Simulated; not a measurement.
**ZrO2 (P2_1/c):V_O, thermodynamic levels from a 384-atom cell**

Aim: at which Fermi levels does V_O in ZrO2 (P2_1/c) change its charge? The model is a cell of 384 host atoms with 1 O taken out.

Program: an electronic-structure code. Level of theory: place-levels on PBEsol runs: charge-transition levels and formation energies with image-charge correction and potential alignment at the atomic sites; PAW set soft_1. Results are calculated unless marked as measured.

## Step 1: Set-up

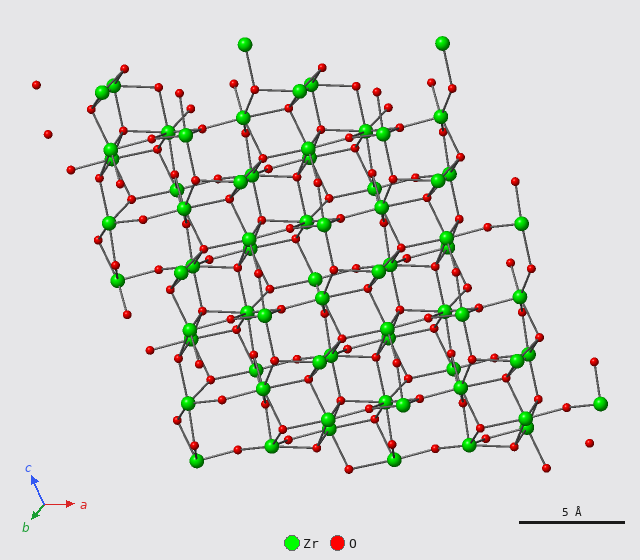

Start, viewed in part; zirconium green, oxygen red. Drawn is a slice 6 Å thick, seen along the normal of the ac plane. Bonds to atoms that aren't drawn are left out.

The cell holds 383 atoms: 128 Zr and 255 O. Cell: a = 19.033 Å, b = 17.022 Å, c = 19.033 Å, α = 110.9°, β = 113.6°, γ = 108.3°. It derives from ZrO2 (space group P2_1/c). Nearest the centre at fractional (0.501, 0.478, 0.558): Zr250 at 2.05 Å, Zr4 at 2.06 Å, Zr348 at 2.15 Å, O360 at 2.54 Å, O143 at 2.58 Å, O356 at 2.80 Å, O72 at 2.80 Å, O44 at 2.83 Å.

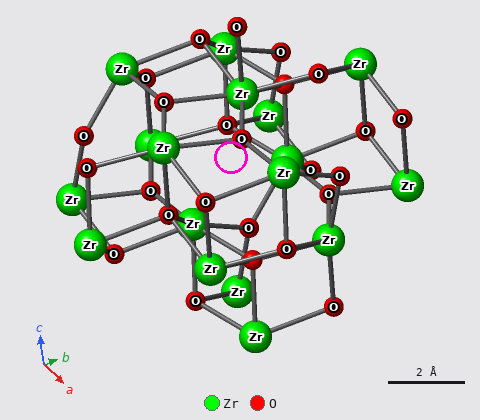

The atoms within 5 Å of the centre. A ring marks the centre wherever it is empty.

The host's dielectric constants go in as inputs: principal values (5.00, 5.46, 5.47) for the electrons alone, principal values (16.87, 21.49, 23.56) with the ions, computed on the host (DFPT, PBEsol).

The cell's shortest repeat is 17.0 Å.

## Step 2: The runs of each charge state

Levels follow from differences of total energies between charge states, each relaxed by itself.

Each atom starts 0.04 Å or so off its site in a random direction. Forces are taken at the zone centre alone. The cell holds 1 electron fewer than the neutral one, with a uniform background that keeps it neutral on the whole. The electron count is odd, so at least one spin is unpaired; this run locks the moment at 1 μB.

One of the inputs; charge, spin and start change from state to state.

Input file qp1_M1.relax/input.yaml:

```yaml
crystal:
  lattice:
    - [-6.00460794, 5.21122792, 5.2300441]
    - [4.25120869, -5.21122792, 5.2158191]
    - [6.00460794, 5.21122792, -5.2300441]
  atoms:
    - { symbol: Zr, position: [0.373627, 0.256687, 0.839788] }
    - { symbol: Zr, position: [0.373627, 0.756687, 0.339788] }
    - { symbol: Zr, position: [0.873627, 0.256687, 0.339788] }
    - { symbol: Zr, position: [0.873627, 0.756687, 0.839788] }
    - { symbol: Zr, position: [0.416899, 0.006687, 0.13306] }
    - { symbol: Zr, position: [0.416899, 0.506687, 0.63306] }
    - { symbol: Zr, position: [0.916899, 0.006687, 0.63306] }
    - { symbol: Zr, position: [0.916899, 0.506687, 0.13306] }
    - { symbol: Zr, position: [0.083101, 0.493313, 0.86694] }
    - { symbol: Zr, position: [0.083101, 0.993313, 0.36694] }
    - { symbol: Zr, position: [0.583101, 0.493313, 0.36694] }
    - { symbol: Zr, position: [0.583101, 0.993313, 0.86694] }
    - { symbol: Zr, position: [0.126373, 0.243313, 0.160212] }
    - { symbol: Zr, position: [0.126373, 0.743313, 0.660212] }
    - { symbol: Zr, position: [0.626373, 0.243313, 0.660212] }
    - { symbol: Zr, position: [0.626373, 0.743313, 0.160212] }
    - { symbol: O, position: [0.002436, 0.455663, 0.616751] }
    - { symbol: O, position: [0.002436, 0.955663, 0.116751] }
    - { symbol: O, position: [0.502436, 0.455663, 0.116751] }
    - { symbol: O, position: [0.502436, 0.955663, 0.616751] }
    - { symbol: O, position: [0.338911, 0.205663, 0.203227] }
    - { symbol: O, position: [0.338911, 0.705663, 0.703227] }
    - { symbol: O, position: [0.838911, 0.205663, 0.703227] }
    - { symbol: O, position: [0.838911, 0.705663, 0.203227] }
    - { symbol: O, position: [0.139103, 0.285913, 0.404528] }
    - { symbol: O, position: [0.139103, 0.785913, 0.904528] }
    - { symbol: O, position: [0.639103, 0.285913, 0.904528] }
    - { symbol: O, position: [0.639103, 0.785913, 0.404528] }
    - { symbol: O, position: [0.118615, 0.464087, 0.10319] }
    - { symbol: O, position: [0.118615, 0.964087, 0.60319] }
    - { symbol: O, position: [0.618615, 0.464087, 0.60319] }
    - { symbol: O, position: [0.618615, 0.964087, 0.10319] }
    - { symbol: O, position: [0.381385, 0.035913, 0.89681] }
    - { symbol: O, position: [0.381385, 0.535913, 0.39681] }
    - { symbol: O, position: [0.881385, 0.035913, 0.39681] }
    - { symbol: O, position: [0.881385, 0.535913, 0.89681] }
    - { symbol: O, position: [0.360897, 0.214087, 0.595472] }
    - { symbol: O, position: [0.360897, 0.714087, 0.095472] }
    - { symbol: O, position: [0.860897, 0.214087, 0.095472] }
    - { symbol: O, position: [0.860897, 0.714087, 0.595472] }
    - { symbol: O, position: [0.161089, 0.294337, 0.796773] }
    - { symbol: O, position: [0.161089, 0.794337, 0.296773] }
    - { symbol: O, position: [0.661089, 0.294337, 0.296773] }
    - { symbol: O, position: [0.661089, 0.794337, 0.796773] }
    - { symbol: O, position: [0.497564, 0.044337, 0.383249] }
    - { symbol: O, position: [0.497564, 0.544337, 0.883249] }
    - { symbol: O, position: [0.997564, 0.044337, 0.883249] }
    - { symbol: O, position: [0.997564, 0.544337, 0.383249] }
  supercell: [2, 2, 2]
  defects: [{ vacancy: 257 }]
total_charge: 1
basis:
  ecutwfc: 420
  xc_grid: 2
hamiltonian:
  xc: pbesol
  pseudopotentials: { kind: paw, paw: { folder: soft_1 }, xc_functional: pbe }
kpoints:
  mp_grid: { grid: [1, 1, 1] }
magnetization:
  spin_polarized: true
  initial_magnetization: 1
  spin_locking: { lock_magnetization: hard }
scf:
  occupations: { method: fixed }
  max_iter: 80
output:
  forces: true
  charged_corrections:
    epsilon: [[5.4, 0.0, 0.17], [0.0, 5.46, 0.0], [0.17, 0.0, 5.07]]
    static_epsilon: [[23.33, 0.0, 1.23], [0.0, 21.49, 0.0], [1.23, 0.0, 17.1]]
    defect_position: [0.501218, 0.477831, 0.558376]
relax:
  f_tol: 0.02
  max_steps: 60
  random_displacement: { amplitude: 0.04, seed: 146 }
checkpoint:
  write: "../qp1_M1.relax.run"
  compress: false
  write_wavefunctions: true
  write_every: 100000
```

Started as:

```console
dft run input.yaml --threads 32 --pin off --max-ram 84787MiB --backend cuda --events-out ev --progress --plain --runs-dir out --max-vram 78GiB
```

The energy is taken again at one point at (¼, ¼, ¼), on the same structure.

The run of this state that the levels use, under PBEsol:

Input file qp1_M1.quarter/input.yaml:

```yaml
crystal:
  checkpoint: "../qp1_M1.relax.run"
  host: checkpoint
total_charge: 1
basis:
  ecutwfc: 420
  xc_grid: 2
hamiltonian:
  xc: pbesol
  pseudopotentials: { kind: paw, paw: { folder: soft_1 }, xc_functional: pbe }
kpoints:
  mp_grid: { grid: [1, 1, 1], shift: [0.25, 0.25, 0.25] }
magnetization:
  spin_polarized: true
  initial_magnetization: 1
  spin_locking: { lock_magnetization: hard }
scf:
  occupations: { method: fixed }
  max_iter: 80
output:
  forces: true
  charged_corrections:
    epsilon: [[5.4, 0.0, 0.17], [0.0, 5.46, 0.0], [0.17, 0.0, 5.07]]
    static_epsilon: [[23.33, 0.0, 1.23], [0.0, 21.49, 0.0], [1.23, 0.0, 17.1]]
    defect_position: [0.501218, 0.477831, 0.558376]
  eigenvalues: true
  eigenstates: { localisation: true }
  efg: {}
checkpoint:
  read: "../qp1_M1.relax.run"
  write: "../qp1_M1.quarter.run"
  compress: false
  write_wavefunctions: false
  write_every: 100000
```

Relaxations under PBEsol at the zone centre alone; times on 1 × NVIDIA GB200 with 32 threads of Arm Neoverse V2, shared host:

```tsv
charge	moment (μB)	occupations	outcome	steps	largest displacement against the far atoms (Å)	time
0	0	fixed	converged	10	0.09	36 s
+1	1	fixed	converged	5	0.18	33 s
```

Single points under PBEsol at one point at (¼, ¼, ¼); times on 1 × NVIDIA GB200 with 32 threads of Arm Neoverse V2, shared host:

```tsv
charge	moment (μB)	occupations	outcome	time
0	0	fixed	converged	17 s
+1	1	fixed	converged	40 s
```

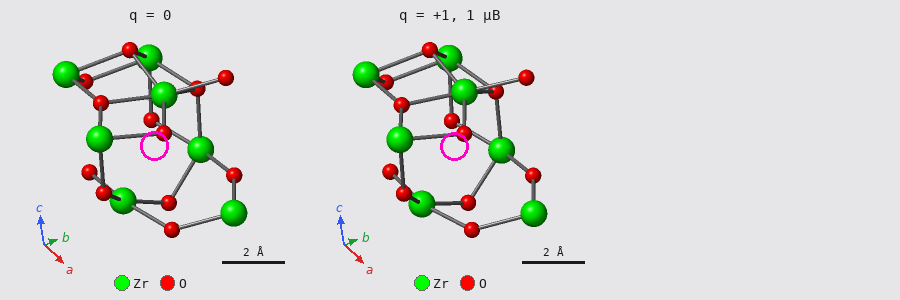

The structures near the centre after relaxation with PBEsol, by charge. A ring marks the centre wherever it is empty.

Distances (Å) from the ideal centre to the nearest atoms after relaxation with PBEsol:

```tsv
charge	moment (μB)	1.	2.	3.	4.	5.	6.
0	0	Zr 2.01	Zr 2.06	Zr 2.17	O 2.46	O 2.53	O 2.72
+1	1	Zr 2.16	Zr 2.17	Zr 2.23	O 2.36	O 2.51	O 2.65
```

## Step 3: Levels against the band edges, PBEsol, the zone centre alone

qp1_M1.gamma/input.yaml, as its differences from qp1_M1.quarter/input.yaml of step 2:

```diff
@@ -11,3 +11,3 @@
 kpoints:
-  mp_grid: { grid: [1, 1, 1], shift: [0.25, 0.25, 0.25] }
+  mp_grid: { grid: [1, 1, 1] }
 magnetization:
@@ -26,7 +26,5 @@
   eigenvalues: true
-  eigenstates: { localisation: true }
-  efg: {}
 checkpoint:
   read: "../qp1_M1.relax.run"
-  write: "../qp1_M1.quarter.run"
+  write: "../qp1_M1.gamma.run"
   compress: false
```

The job ended after 6 s (1 × NVIDIA GB200 with 32 threads of Arm Neoverse V2, shared host; peak memory 5.3 GiB; 19 s of CPU time).

Input file levels.gamma.yaml:

```yaml
host:
  run: host.gamma.run
states: [q0.gamma.run, qp1_M1.gamma.run]
geometry_from:
  q0.gamma.run: q0.relax.run
  qp1_M1.gamma.run: qp1_M1.relax.run
  host.gamma.run: host.relax.run
chemical_potentials:
  O:
    energy: -558.291301
    dataset: <sha256 of the dataset>
```

Started as:

```console
dft place-levels levels.gamma.yaml -- --threads 32 --pin off --max-ram 84787MiB --backend cuda --max-vram 78GiB
```

Numbers of over 12 decimals in the logs are rounded to 6 here.

Output:

```text
(+1/0) 3.031 eV above the valence edge, 0.565 eV under the conduction edge
formation energy of charge +1: +3.202 eV with the Fermi level at the valence edge
formation energy of charge 0: +6.233 eV with the Fermi level at the valence edge
  edges by pbesol, gap 3.595 eV; the host is sampled to repeats of 17.02 Å
[... the lines on each state left out ...]
```

Wall time 0.44 s (32 threads).

Under PBEsol the gap is 3.60 eV, (+1/0) 3.03 eV.

## Step 4: place-levels, PBEsol, one point at (¼, ¼, ¼)

A charged cell interacts with its images and the background, and its potential has another zero than the host's. place-levels removes the first by a point-charge model, screened by the static dielectric constant since the ions have relaxed around the charge, and the second by comparing potentials at atoms far from the defect.

The host is a run of the defect-free crystal in the same cutoffs, grids and k-points, so that basis and sampling errors cancel in part in the differences. The host is run in a cell of 48 atoms on a matching mesh. Its band edges are searched through the zone by a band path, so the gap is smaller than, or equal to, that on the mesh. Chemical potentials are energies per atom of O (O2 molecule), run with the same functional and cutoff.

Input file levels.quarter.yaml:

```yaml
host:
  run: host.quarter.run
states: [q0.quarter.run, qp1_M1.quarter.run]
geometry_from:
  q0.quarter.run: q0.relax.run
  qp1_M1.quarter.run: qp1_M1.relax.run
  host.quarter.run: host.relax.run
chemical_potentials:
  O:
    energy: -558.291301
    dataset: <sha256 of the dataset>
```

Started as:

```console
dft place-levels levels.quarter.yaml -- --threads 32 --pin off --max-ram 84787MiB --backend cuda --max-vram 78GiB
```

Output:

```text
(+1/0) 3.032 eV above the valence edge, 0.564 eV under the conduction edge
formation energy of charge +1: +3.204 eV with the Fermi level at the valence edge
formation energy of charge 0: +6.236 eV with the Fermi level at the valence edge
  edges by pbesol, gap 3.596 eV; the host is sampled to repeats of 26.92 Å
  the defect's cells are sampled to repeats of 26.92 Å, like sampling
  charge +1: -672191.9154 eV with its correction of +0.040 eV, at epsilon [[23.33, 0, 1.23], [0, 21.49, 0], [1.23, 0, 17.1]], aligned at sites: -0.0217 eV, mean over 163 atomic sites at or beyond 8.51 Å from the defect at [0.5012, 0.4778, 0.5584], with [...]
  charge 0: +0.000 eV for its dipole among its images, +0.000 omitted
  of states[1] (qp1_M1.quarter.run): how wide its charge is, is not read beside other atoms or cores, and a band state would take no correction. [...]
```

Wall time 0.46 s (32 threads).

Under PBEsol the gap is 3.60 eV, (+1/0) 3.03 eV; the stage before (PBEsol, at other k-points) gave a gap of 3.60 eV and levels within 0.00 eV of these.

Levels between the charges placed, in eV above the valence top:

```tsv
	gap (eV)	(+1/0)
PBEsol	3.60	3.03
```

Corrections by state:

```tsv
charge	moment (μB)	image terms and alignment (eV)	band filling (eV)	ε used	over the lowest of its charge, as the program ranks them, band filling apart (eV)
+1	1.0	0.040	-	principal values (16.87, 21.49, 23.56)	0.000
0	0.0	0.000	-	-	0.000
```

From the program's caveats on the states, each cut to its opening words:

- charge +1 (1 μB): how wide its charge is, is not read beside other atoms or cores, and a band state would take no correction
- charge +1 (1 μB): flagged: stability check not made

The host's formation energy from the elements is -3.521 eV per atom; it sets how far the chemical potentials can move.

Limit set by the element alone; other compounds of these elements are not counted. Chemical potentials from the elements' reference states: O 0.00 eV, Zr -10.56 eV. Formation energies (O-rich), with the Fermi level at the valence top and at the conduction bottom (gap 3.60 eV):

```tsv
charge	at valence top (eV)	at conduction bottom (eV)	correction included (eV)
+1	3.20	6.80	0.04
0	6.24	6.24	0.00
```

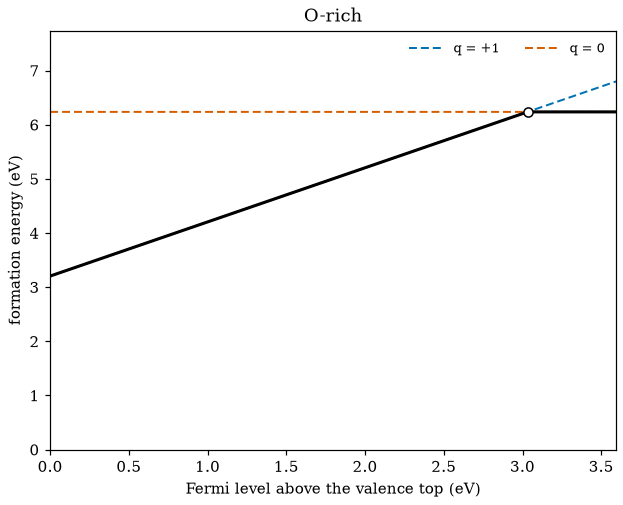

Formation energy against Fermi level; the thick line follows the lowest charge state and circles mark the transition levels.

Limit set by the element alone; other compounds of these elements are not counted. Chemical potentials from the elements' reference states: Zr 0.00 eV, O -5.28 eV. Formation energy by charge state (Zr-rich; gap 3.60 eV):

```tsv
charge	at valence top (eV)	at conduction bottom (eV)	correction included (eV)
+1	-2.08	1.52	0.04
0	0.95	0.95	0.00
```

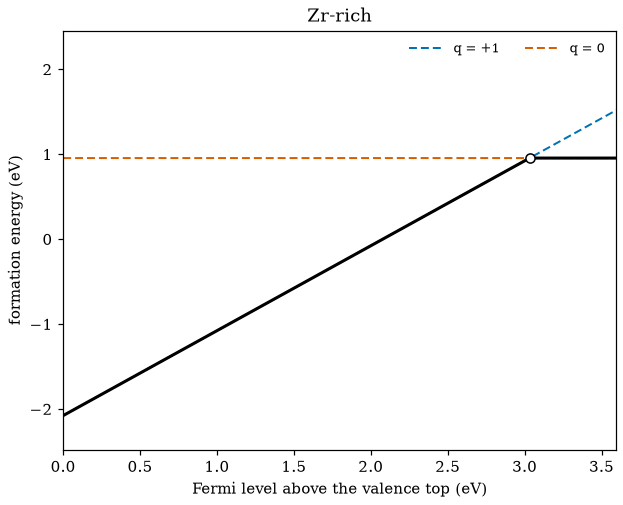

Formation energy against Fermi level; the thick line follows the lowest charge state and circles mark the transition levels.

## Step 5: The ladder

Levels between neighbouring charges, in eV above each run's own valence top:

```tsv
	gap (eV)	(+1/0)	GPU time a state at this stage (restarts are quicker than cold starts)
PBEsol, zone centre alone	3.60	3.03	4.9 s
PBEsol, (¼, ¼, ¼)	3.60	3.03	29 s
```

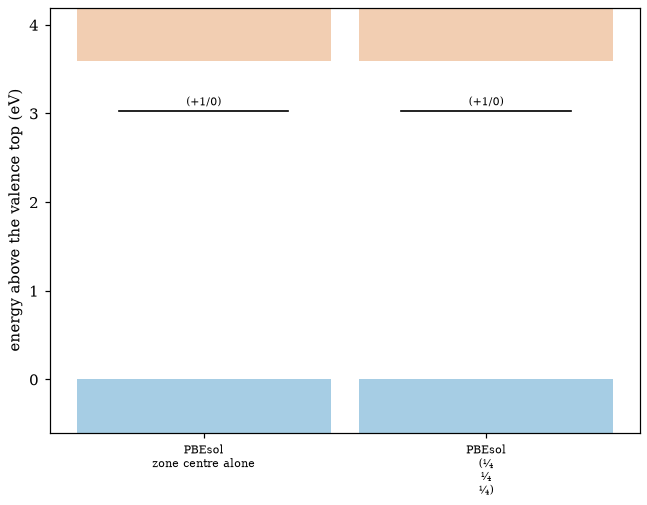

Levels between stable charges at each rung, each against its own band edges (shaded).

## Step 6: What came out

```json
{"gap of the host": "3.60 eV (PBEsol)", "level (plus 1/0)": "3.03 eV above the valence top", "lowest of the charges placed, just above the valence top (0.02 eV)": "+1", "lowest of the charges placed, just below the conduction bottom (0.02 eV)": "0", "lowest formation energy at mid-gap of the charges run, O-rich": "5.00 eV", "lowest formation energy at mid-gap of the charges run, Zr-rich": "-0.28 eV"}
```

**Reading.** Of the charges placed (0 and +1), the lowest changes at 3.03 eV (+1/0) above the valence top, in a gap of 3.60 eV. Charges above +1 and below 0 were not placed, so these runs say nothing of levels that involve them. States placed: +1 at 1 μB; 0 at 0 μB. Other spin states or structures, where not listed, weren't placed. Charge 0 ran without spin polarisation alone, with filled and empty levels under 1 eV apart; a triplet, if lower, would move its levels. Limits: one k-point off the zone centre stands for the whole zone; PBEsol makes the gap too small and tends to spread out bound carriers; where a gas molecule sets a chemical potential or the host's formation energy, its binding is uncorrected.

[Logs are printed without paths, hosts, clocks, repeated set-up lines and the standing remarks that a program may print on its own settings, such as how far it seeks lower states.]

[Hosts, paths, dates, database ids (printed as entryN), source tags and the programs' standing remarks are cut or masked in the printed files.]

[Where a table of states has a column of steps, it counts the stored structures, which are thinned; the runs took as many ionic steps or more.]

[A defect's name tells the site on which it was built; relaxed atoms can leave that site.]

[For some hosts the program warned that the k-mesh of the response run may be too coarse for force constants and the static dielectric constant; such warnings are not shown here.]
